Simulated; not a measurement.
# BCCl (triplet): one geometry, many settings at a displaced geometry (v2)

What do other methods and options give for BCCl (triplet) at this geometry, and how long do they take?

Program: an electronic-structure code, Gaussian basis. Level of theory: the settings change from run to run. These are calculated values, not measurements.

25 further runs of the same task are left out: 12 that didn't finish, 13 set aside as unsound or not needed.

### Step 1. The geometry

The geometry is a PBE0/def2-TZVP stationary point (not a proven minimum) with its atoms shifted at random (size 0.100 Å).

3 atoms, charge 0, spin multiplicity 3.

Atoms are counted from 1 here; the program's logs count them from 0.

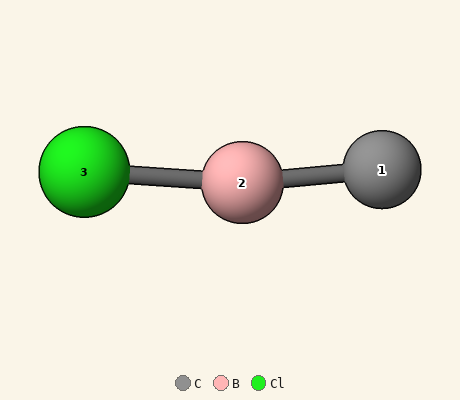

The geometry (carbon grey, boron pink, chlorine green); atoms are numbered from 1 in the order of the file.

### Step 2. CASSCF(4,5)/6-31G

Input file in.yaml:

```yaml
crystal:
  periodic: [false, false, false]
  atoms:
    - {symbol: C, position_ang: [0.084376, 0.005225, -1.533562]}
    - {symbol: B, position_ang: [-0.080498, 0.013599, -0.066046]}
    - {symbol: Cl, position_ang: [-0.003878, -0.018825, 1.599608]}
basis:
  gaussian: {orbitals: 6-31G, fitting: {mean_field: def2-universal-jkfit}}
magnetization: {spin_polarized: false, initial_magnetization: 2}
correlation: {active_space: {window: {electrons: 4, orbitals: 5}}}
scf: {lower_state_search: light}
output: {forces: true}
```

Run with:

```console
> dft run in.yaml --threads 1 --pin off --events-out ev --progress --plain --max-ram 2393MiB
```

The program printed:

```text
Functional definition: HF
  name "HF"
  cite "Fock, Z. Phys. 61, 126 (1930) doi:10.1007/BF01340294"
  parent pbe
  exchange = exact_x
  correlation = 0
278 factors; integrals over basis functions are off by at most 3.9e-3 eV
mean field evaluation 1: about -14198.9102 eV, gradient 1.5e1 eV
mean field evaluation 2: about -14199.6809 eV, gradient 7.4e0 eV
mean field evaluation 4: about -14199.9390 eV, gradient 7.7e-1 eV
mean field evaluation 8: about -14199.9458 eV, gradient 2.6e-6 eV
mean field evaluation 16: about -14199.9458 eV, gradient 3.7e-3 eV
mean field evaluation 32: about -14199.0466 eV, gradient 6.9e0 eV
mean field evaluation 64: about -14199.9391 eV, gradient 7.7e-1 eV
mean field -14199.94576421 eV, -521.8383817657 hartree, gradient 2.6e-6 eV, S^2 2.000000; 10 other end points of the search recorded, 0 dependent functions left out
reference -14199.94576421 eV, -521.8383817657 hartree; 15, 13 occupied and 16, 18 virtual orbitals, 278 factors
state -14200.83178669 eV, -521.8709424913 hartree
the calculation of the forces begins
Total energy: -14200.83178669 eV, -521.8709424913 hartree
Atom 0 at     0.084376     0.005225    -1.533562 Å, force     0.306214    -0.070023     1.756190 eV/Å
Atom 1 at    -0.080498     0.013599    -0.066046 Å, force    -0.855627     0.185312    -4.055937 eV/Å
Atom 2 at    -0.003878    -0.018825     1.599608 Å, force     0.549413    -0.115290     2.299747 eV/Å
Dipole moment:    -0.078194     0.010277     0.177173 e Å
```

It took 8 s on 1 thread of Intel Xeon at 2.50GHz, shared host.

From the report: 100 determinants; active occupations 1.91, 1.01, 0.97, 0.08, 0.04.

### Step 3. BCCD on ROHF/6-31G

Edit in.yaml of step 2 so:

```diff
@@ -9,4 +9,3 @@
 magnetization: {spin_polarized: false, initial_magnetization: 2}
-correlation: {active_space: {window: {electrons: 4, orbitals: 5}}}
-scf: {lower_state_search: light}
-output: {forces: true}
+correlation: {method: bccd, electrons: valence}
+scf: {lower_state_search: off}
```

Launched as before.

The program printed:

```text
Functional definition: HF
  name "HF"
  cite "Fock, Z. Phys. 61, 126 (1930) doi:10.1007/BF01340294"
  parent pbe
  exchange = exact_x
  correlation = 0
these checks for a lower state are left out or cut short: stability, starts, cluster_reference, orbital_swaps, neighbouring_geometries, increment
278 factors; integrals over basis functions are off by at most 3.9e-3 eV
mean field evaluation 1: about -14198.9102 eV, gradient 1.5e1 eV
mean field evaluation 2: about -14199.6809 eV, gradient 7.4e0 eV
mean field evaluation 4: about -14199.9390 eV, gradient 7.7e-1 eV
mean field evaluation 8: about -14199.9458 eV, gradient 2.6e-6 eV
mean field -14199.94576421 eV, -521.8383817657 hartree, gradient 2.6e-6 eV, S^2 2.000000; 0 other end points of the search recorded, 0 dependent functions left out
7 core orbitals not correlated: weight in the atoms' cores, before any rotation towards them, 1.000 or more for the frozen orbitals, at most 0.000 for the correlated occupied ones
reference -14199.94576421 eV, -521.8383817657 hartree; 8, 6 occupied and 16, 18 virtual orbitals, 278 factors
second order -3.74522589 eV of doubles, -0.03765335 eV of singles
cycle   1  -4.19730758 eV  change   -4.1e-1 eV  update   8.2e-2
cycle   2  -4.38310279 eV  change   -1.9e-1 eV  update   2.9e-2
cycle   3  -4.43600105 eV  change   -5.3e-2 eV  update   1.7e-2
cycle   4  -4.43229156 eV  change    3.7e-3 eV  update   7.4e-3
cycle   5  -4.43154983 eV  change    7.4e-4 eV  update   6.0e-3
cycle   6  -4.43246061 eV  change   -9.1e-4 eV  update   5.5e-3
cycle   7  -4.43658381 eV  change   -4.1e-3 eV  update   5.2e-3
cycle   8  -4.44569251 eV  change   -9.1e-3 eV  update   4.2e-3
cycle   9  -4.43862754 eV  change    7.1e-3 eV  update   3.0e-3
cycle  10  -4.43926644 eV  change   -6.4e-4 eV  update   2.0e-3
cycle  11  -4.43522828 eV  change    4.0e-3 eV  update   1.5e-3
cycle  12  -4.42998472 eV  change    5.2e-3 eV  update   8.4e-4
cycle  13  -4.43263262 eV  change   -2.6e-3 eV  update   3.7e-4
cycle  14  -4.43197718 eV  change    6.6e-4 eV  update   2.6e-4
cycle  15  -4.43130981 eV  change    6.7e-4 eV  update   1.4e-4
cycle  16  -4.43155367 eV  change   -2.4e-4 eV  update   7.1e-5
cycle  17  -4.43157000 eV  change   -1.6e-5 eV  update   3.2e-5
cycle  18  -4.43157787 eV  change   -7.9e-6 eV  update   1.5e-5
cycle  19  -4.43158528 eV  change   -7.4e-6 eV  update   8.1e-6
Total energy: -14204.37734949 eV, -522.0012395209 hartree
Checks for a lower state left out: stability, starts, cluster_reference, orbital_swaps, neighbouring_geometries, increment
```

Run time: 2.7 s. Hardware: 1 thread of Intel Xeon at 2.50GHz, shared host.

From the report: correlation -4.4316 eV; largest double amplitude 0.08.

### Step 4. CISD/cc-pVDZ

Edit in.yaml of step 3 so:

```diff
@@ -7,5 +7,5 @@
 basis:
-  gaussian: {orbitals: 6-31G, fitting: {mean_field: def2-universal-jkfit}}
+  gaussian: {orbitals: cc-pVDZ}
 magnetization: {spin_polarized: false, initial_magnetization: 2}
-correlation: {method: bccd, electrons: valence}
+correlation: {active_space: {ras: {orbitals: [6, 2, 31], electrons: 14, max_holes: 2, max_particles: 2}, fixed_orbitals: true}}
 scf: {lower_state_search: off}
```

The command is unchanged.

The program printed:

```text
Functional definition: HF
  name "HF"
  cite "Fock, Z. Phys. 61, 126 (1930) doi:10.1007/BF01340294"
  parent pbe
  exchange = exact_x
  correlation = 0
these checks for a lower state are left out or cut short: stability, starts, cluster_reference, orbital_swaps, neighbouring_geometries, increment
460 factors; integrals over basis functions are off by at most 1.3e-3 eV
mean field evaluation 1: about -14201.3048 eV, gradient 1.4e1 eV
mean field evaluation 2: about -14201.3074 eV, gradient 1.4e1 eV
mean field evaluation 4: about -14202.2699 eV, gradient 2.5e0 eV
mean field evaluation 8: about -14202.3138 eV, gradient 1.4e-1 eV
mean field -14202.31397857 eV, -521.9254120381 hartree, gradient 3.0e-6 eV, S^2 2.000000; 0 other end points of the search recorded, 0 dependent functions left out
reference -14202.31397857 eV, -521.9254120381 hartree; 15, 13 occupied and 31, 33 virtual orbitals, 460 factors
state -14210.12396069 eV, -522.2124235876 hartree
Total energy: -14210.12396069 eV, -522.2124235876 hartree
Checks for a lower state left out: stability, starts, cluster_reference, orbital_swaps, neighbouring_geometries, increment
```

Wall time 16 s (1 thread of Intel Xeon at 2.50GHz, shared host).

From the report: 151,326 determinants.

### Step 5. MP2 on ROHF/cc-pVDZ

Edit in.yaml of step 4 so:

```diff
@@ -9,3 +9,3 @@
 magnetization: {spin_polarized: false, initial_magnetization: 2}
-correlation: {active_space: {ras: {orbitals: [6, 2, 31], electrons: 14, max_holes: 2, max_particles: 2}, fixed_orbitals: true}}
-scf: {lower_state_search: off}
+correlation: {method: mp2, electrons: valence}
+output: {forces: true}
```

The command is unchanged.

The program printed:

```text
Functional definition: HF
  name "HF"
  cite "Fock, Z. Phys. 61, 126 (1930) doi:10.1007/BF01340294"
  parent pbe
  exchange = exact_x
  correlation = 0
460 factors; integrals over basis functions are off by at most 1.3e-3 eV
mean field evaluation 1: about -14201.3048 eV, gradient 1.4e1 eV
mean field evaluation 2: about -14201.3074 eV, gradient 1.4e1 eV
mean field evaluation 4: about -14202.2699 eV, gradient 2.5e0 eV
mean field evaluation 8: about -14202.3138 eV, gradient 1.4e-1 eV
mean field evaluation 16: about -14201.7179 eV, gradient 1.0e1 eV
mean field evaluation 32: about -14201.6889 eV, gradient 2.4e0 eV
mean field evaluation 64: about -14201.3581 eV, gradient 4.8e-6 eV
mean field -14202.31397857 eV, -521.9254120381 hartree, gradient 3.0e-6 eV, S^2 2.000000; 9 other end points of the search recorded, 0 dependent functions left out
mean field evaluation 96: about -14201.7198 eV, gradient 1.2e0 eV
7 core orbitals not correlated: weight in the atoms' cores, before any rotation towards them, 1.000 or more for the frozen orbitals, at most 0.000 for the correlated occupied ones
reference -14202.31397857 eV, -521.9254120381 hartree; 8, 6 occupied and 31, 33 virtual orbitals, 460 factors
second order -7.63967718 eV of doubles, -0.05161890 eV of singles
the calculation of the forces begins
Total energy: -14210.00527464 eV, -522.2080619557 hartree
Atom 0 at     0.084376     0.005225    -1.533562 Å, force    -0.123409     0.019985    -0.030198 eV/Å
Atom 1 at    -0.080498     0.013599    -0.066046 Å, force     0.194706    -0.020640    -0.848510 eV/Å
Atom 2 at    -0.003878    -0.018825     1.599608 Å, force    -0.071297     0.000654     0.878708 eV/Å
Dipole moment:    -0.078361     0.003763     0.715316 e Å
```

It took 15 s on 1 thread of Intel Xeon at 2.50GHz, shared host.

### Step 6. BCCD on UHF/cc-pVDZ

Input file in.yaml:

```yaml
crystal:
  periodic: [false, false, false]
  atoms:
    - {symbol: C, position_ang: [0.084376, 0.005225, -1.533562]}
    - {symbol: B, position_ang: [-0.080498, 0.013599, -0.066046]}
    - {symbol: Cl, position_ang: [-0.003878, -0.018825, 1.599608]}
basis:
  gaussian: {orbitals: cc-pVDZ, fitting: {mean_field: def2-universal-jkfit}}
magnetization: {spin_polarized: true, initial_magnetization: 2}
hamiltonian: {pseudopotentials: {relativity: scalar}}
correlation: {method: bccd, electrons: outside_noble_gas}
output: {forces: true}
```

Launched as before.

The program printed:

```text
Functional definition: HF
  name "HF"
  cite "Fock, Z. Phys. 61, 126 (1930) doi:10.1007/BF01340294"
  parent pbe
  exchange = exact_x
  correlation = 0
278 factors; integrals over basis functions are off by at most 3.6e-2 eV
mean field evaluation 1: about -14235.5737 eV, gradient 1.1e1 eV
mean field evaluation 2: about -14236.5612 eV, gradient 4.3e0 eV
mean field evaluation 4: about -14236.7836 eV, gradient 6.7e-1 eV
mean field evaluation 8: about -14236.8002 eV, gradient 1.6e-5 eV
mean field evaluation 16: about -14233.6932 eV, gradient 1.6e1 eV
mean field evaluation 32: about -14236.1854 eV, gradient 1.1e0 eV
mean field evaluation 64: about -14236.0702 eV, gradient 9.1e-1 eV
mean field evaluation 96: about -14232.3901 eV, gradient 6.6e-2 eV
mean field evaluation 128: about -14236.2365 eV, gradient 4.7e-2 eV
mean field evaluation 160: about -14236.7922 eV, gradient 2.4e-1 eV
mean field evaluation 192: about -14236.6890 eV, gradient 6.6e-1 eV
mean field evaluation 224: about -14231.7430 eV, gradient 3.2e0 eV
mean field evaluation 256: about -14229.9879 eV, gradient 1.1e-3 eV
mean field -14236.80015312 eV, -523.1927555775 hartree, gradient 2.2e-6 eV, S^2 2.014791; 11 other end points of the search recorded, 0 dependent functions left out
determinant -14236.80015312 eV, -523.1927555775 hartree, with singles and doubles -14245.33004615 eV, -523.5062233646 hartree
determinant -14236.23685244 eV, -523.1720546592 hartree, with singles and doubles -14244.67940878 eV, -523.4823128823 hartree
determinant -14236.22023668 eV, -523.1714440412 hartree, with singles and doubles -14244.86388929 eV, -523.4890924159 hartree
determinant -14236.15596338 eV, -523.1690820412 hartree, with singles and doubles -14244.54881204 eV, -523.4775135405 hartree
determinant -14236.80015312 eV, -523.1927555775 hartree, with singles and doubles -14245.33221146 eV, -523.5063029381 hartree
determinant -14236.22023668 eV, -523.1714440412 hartree, with singles and doubles -14245.24796338 eV, -523.5032068785 hartree
7 core orbitals not correlated: weight in the atoms' cores, before any rotation towards them, 1.000 or more for the frozen orbitals, at most 0.000 for the correlated occupied ones
reference -14236.80015312 eV, -523.1927555775 hartree; 8, 6 occupied and 31, 33 virtual orbitals, 278 factors
second order -7.59291549 eV of doubles, -0.00000000 eV of singles
cycle   1  -8.51218146 eV  change    2.0e-2 eV  update   1.1e-2
cycle   2  -8.51135891 eV  change    8.2e-4 eV  update   2.6e-3
cycle   3  -8.51098375 eV  change    3.8e-4 eV  update   1.2e-3
cycle   4  -8.51022991 eV  change    7.5e-4 eV  update   4.9e-4
cycle   5  -8.51038387 eV  change   -1.5e-4 eV  update   2.3e-4
cycle   6  -8.51044953 eV  change   -6.6e-5 eV  update   1.1e-4
cycle   7  -8.51042417 eV  change    2.5e-5 eV  update   5.2e-5
cycle   8  -8.51042527 eV  change   -1.1e-6 eV  update   2.4e-5
cycle   9  -8.51041975 eV  change    5.5e-6 eV  update   1.2e-5
cycle  10  -8.51042105 eV  change   -1.3e-6 eV  update   6.7e-6
cycle  11  -8.51042261 eV  change   -1.6e-6 eV  update   4.6e-6
cycle  12  -8.51042267 eV  change   -6.2e-8 eV  update   3.6e-6
cycle  13  -8.51042251 eV  change    1.6e-7 eV  update   3.1e-6
cycle  14  -8.51042367 eV  change   -1.2e-6 eV  update   2.5e-6
cycle  15  -8.51042451 eV  change   -8.4e-7 eV  update   1.5e-6
cycle  16  -8.51042516 eV  change   -6.5e-7 eV  update   8.0e-7
cycle  17  -8.51042507 eV  change    8.7e-8 eV  update   4.1e-7
the calculation of the forces begins
Total energy: -14245.31057819 eV, -523.5055079302 hartree
Relativity: scalar
Atom 0 at     0.084376     0.005225    -1.533562 Å, force    -0.109277     0.016554     0.067225 eV/Å
Atom 1 at    -0.080498     0.013599    -0.066046 Å, force     0.151340    -0.010676    -1.101112 eV/Å
Atom 2 at    -0.003878    -0.018825     1.599608 Å, force    -0.042063    -0.005879     1.033887 eV/Å
Dipole moment:    -0.072718     0.003319     0.678078 e Å
```

Wall time 36 s (1 thread of Intel Xeon at 2.50GHz, shared host).

From the report: ⟨S²⟩ of the determinant 2.015 (pure triplet: 2.00); correlation -8.5104 eV; largest double amplitude 0.07.

### Step 7. BCCD(T) on UHF/STO-3G

Input file in.yaml:

```yaml
crystal:
  periodic: [false, false, false]
  atoms:
    - {symbol: C, position_ang: [0.084376, 0.005225, -1.533562]}
    - {symbol: B, position_ang: [-0.080498, 0.013599, -0.066046]}
    - {symbol: Cl, position_ang: [-0.003878, -0.018825, 1.599608]}
basis:
  gaussian: {orbitals: STO-3G, point_charges: [{charge: -1.00, position_ang: [4.516, -0.691, -0.195]}]}
magnetization: {spin_polarized: true, initial_magnetization: 2}
correlation: {method: bccd_t, electrons: all}
```

Launched as before.

The program printed:

```text
Functional definition: HF
  name "HF"
  cite "Fock, Z. Phys. 61, 126 (1930) doi:10.1007/BF01340294"
  parent pbe
  exchange = exact_x
  correlation = 0
226 factors; integrals over basis functions are off by at most 4.6e-5 eV
mean field evaluation 1: about -14044.0434 eV, gradient 1.3e1 eV
mean field evaluation 2: about -14044.0670 eV, gradient 1.3e1 eV
mean field evaluation 4: about -14045.5138 eV, gradient 1.7e0 eV
mean field evaluation 8: about -14045.6235 eV, gradient 3.1e-2 eV
mean field evaluation 16: about -14045.2729 eV, gradient 5.1e0 eV
mean field evaluation 32: about -14045.6218 eV, gradient 3.9e-4 eV
mean field evaluation 64: about -14045.7554 eV, gradient 7.1e-4 eV
mean field evaluation 96: about -14045.7554 eV, gradient 3.6e-2 eV
mean field evaluation 128: about -14045.7554 eV, gradient 1.8e-2 eV
mean field evaluation 160: about -14045.1791 eV, gradient 1.3e0 eV
mean field evaluation 192: about -14044.9972 eV, gradient 1.4e0 eV
mean field evaluation 224: about -14045.1755 eV, gradient 1.2e0 eV
mean field evaluation 256: about -14045.6140 eV, gradient 1.9e-1 eV
mean field evaluation 288: about -14043.4795 eV, gradient 7.6e0 eV
mean field evaluation 320: about -14044.6425 eV, gradient 2.9e0 eV
mean field -14045.75541250 eV, -516.1719908545 hartree, gradient 1.4e-6 eV, S^2 2.571374; 17 other end points of the search recorded, 0 dependent functions left out
determinant -14045.75541250 eV, -516.1719908545 hartree, with singles and doubles -14048.36267130 eV, -516.2678058481 hartree
determinant -14045.71023751 eV, -516.1703307043 hartree, with singles and doubles -14048.36347540 eV, -516.2678353981 hartree
determinant -14045.62176060 eV, -516.1670792378 hartree, with singles and doubles -14048.40015046 eV, -516.2691831818 hartree
determinant -14045.19510829 eV, -516.1514000545 hartree, with singles and doubles -14048.41178571 eV, -516.2696107692 hartree
determinant -14045.75541250 eV, -516.1719908545 hartree, with singles and doubles -14048.46915096 eV, -516.2717189035 hartree
determinant -14045.71023751 eV, -516.1703307043 hartree, with singles and doubles -14048.41139549 eV, -516.2695964291 hartree
determinant -14045.62176060 eV, -516.1670792378 hartree, with singles and doubles -14048.43452805 eV, -516.2704465348 hartree
determinant -14045.19510829 eV, -516.1514000545 hartree, with singles and doubles -14048.41632453 eV, -516.2697775681 hartree
reference -14045.62176060 eV, -516.1670792378 hartree; 15, 13 occupied and 4, 6 virtual orbitals, 226 factors
second order -2.12704821 eV of doubles, -0.00000000 eV of singles
cycle   1  -2.78862684 eV  change    2.4e-2 eV  update   4.9e-2
cycle   2  -2.77126950 eV  change    1.7e-2 eV  update   1.3e-2
cycle   3  -2.75467301 eV  change    1.7e-2 eV  update   6.6e-3
cycle   4  -2.75227019 eV  change    2.4e-3 eV  update   4.0e-3
cycle   5  -2.75141677 eV  change    8.5e-4 eV  update   3.2e-3
cycle   6  -2.75101374 eV  change    4.0e-4 eV  update   2.9e-3
cycle   7  -2.75028473 eV  change    7.3e-4 eV  update   2.7e-3
cycle   8  -2.74925555 eV  change    1.0e-3 eV  update   2.6e-3
cycle   9  -2.74867858 eV  change    5.8e-4 eV  update   2.5e-3
cycle  10  -2.74758026 eV  change    1.1e-3 eV  update   2.5e-3
cycle  11  -2.74902089 eV  change   -1.4e-3 eV  update   2.4e-3
cycle  12  -2.75585873 eV  change   -6.8e-3 eV  update   2.5e-3
cycle  13  -2.77535281 eV  change   -1.9e-2 eV  update   3.3e-3
cycle  14  -2.76745668 eV  change    7.9e-3 eV  update   5.7e-3
cycle  15  -2.79734828 eV  change   -3.0e-2 eV  update   4.7e-3
cycle  16  -2.75712473 eV  change    4.0e-2 eV  update   7.7e-3
cycle  17  -2.76156001 eV  change   -4.4e-3 eV  update   2.4e-3
cycle  18  -2.79512610 eV  change   -3.4e-2 eV  update   2.8e-3
cycle  19  -2.78127514 eV  change    1.4e-2 eV  update   6.1e-3
cycle  20  -2.74415705 eV  change    3.7e-2 eV  update   4.4e-3
cycle  21  -2.74534247 eV  change   -1.2e-3 eV  update   7.4e-4
cycle  22  -2.77128051 eV  change   -2.6e-2 eV  update   8.3e-4
cycle  23  -2.76705762 eV  change    4.2e-3 eV  update   2.9e-3
cycle  24  -2.75208123 eV  change    1.5e-2 eV  update   1.6e-3
cycle  25  -2.75460295 eV  change   -2.5e-3 eV  update   2.5e-4
cycle  26  -2.75307667 eV  change    1.5e-3 eV  update   8.7e-5
cycle  27  -2.75392977 eV  change   -8.5e-4 eV  update   2.7e-4
cycle  28  -2.75417327 eV  change   -2.4e-4 eV  update   4.5e-5
cycle  29  -2.75379332 eV  change    3.8e-4 eV  update   3.9e-5
cycle  30  -2.75404059 eV  change   -2.5e-4 eV  update   9.1e-5
cycle  31  -2.75405730 eV  change   -1.7e-5 eV  update   1.1e-5
perturbative correction -0.16696156 eV, -0.0061357243 hartree
WARN: the results are in doubt because among natural orbitals full CI differs from the method by -0.085 eV
Total energy: -14048.54277947 eV, -516.2744247012 hartree
In doubt: among natural orbitals full CI differs from the method by -0.085 eV
```

Wall time 21 s (1 thread of Intel Xeon at 2.50GHz, shared host).

From the report: ⟨S²⟩ of the determinant 2.027 (pure triplet: 2.00); correlation -2.9210 eV; largest double amplitude 0.15. Mind the lines of doubt at the end of the log.

### Step 8. The runs in one table

Where basis and cores are those of an earlier UCCSDT(Q)/cc-pVDZ run (-14211.2943 eV), and the state is the same kind, the miss against it is given. † marks a result that the program doubts.

| level | correlated | functions | energy (eV) | from UCCSDT(Q) (meV) | time |
| --- | --- | --- | --- | --- | --- |
| CASSCF(4,5)/6-31G |  | 31 | -14200.8318 |  | 8 s |
| BCCD on ROHF/6-31G | valence | 31 | -14204.3773 |  | 2.7 s |
| CISD/cc-pVDZ | outside noble gas | 46 | -14210.1240 | 1170.4 | 16 s |
| MP2 on ROHF/cc-pVDZ | valence | 46 | -14210.0053 | 1289.1 | 15 s |
| BCCD on UHF/cc-pVDZ (relativity set) | outside noble gas | 46 | -14245.3106 |  | 36 s |
| BCCD(T) on UHF/STO-3G (beside a point charge) † | all | 19 | -14048.5428 |  | 21 s |

### Step 9. Outcome

| quantity | value |
| --- | --- |
| runs | 6 |
| quickest | BCCD on ROHF/6-31G, 2.7 s |
| slowest | BCCD on UHF/cc-pVDZ (relativity set), 36 s |

Total energies in different bases, with other cores or another treatment of relativity can't be set against each other. BCCD on UHF/cc-pVDZ (relativity set) took 13 times as long as BCCD on ROHF/6-31G; the jobs differ in more than the method. Among the correlated runs with a miss given, it spans +1170 to +1289 meV.
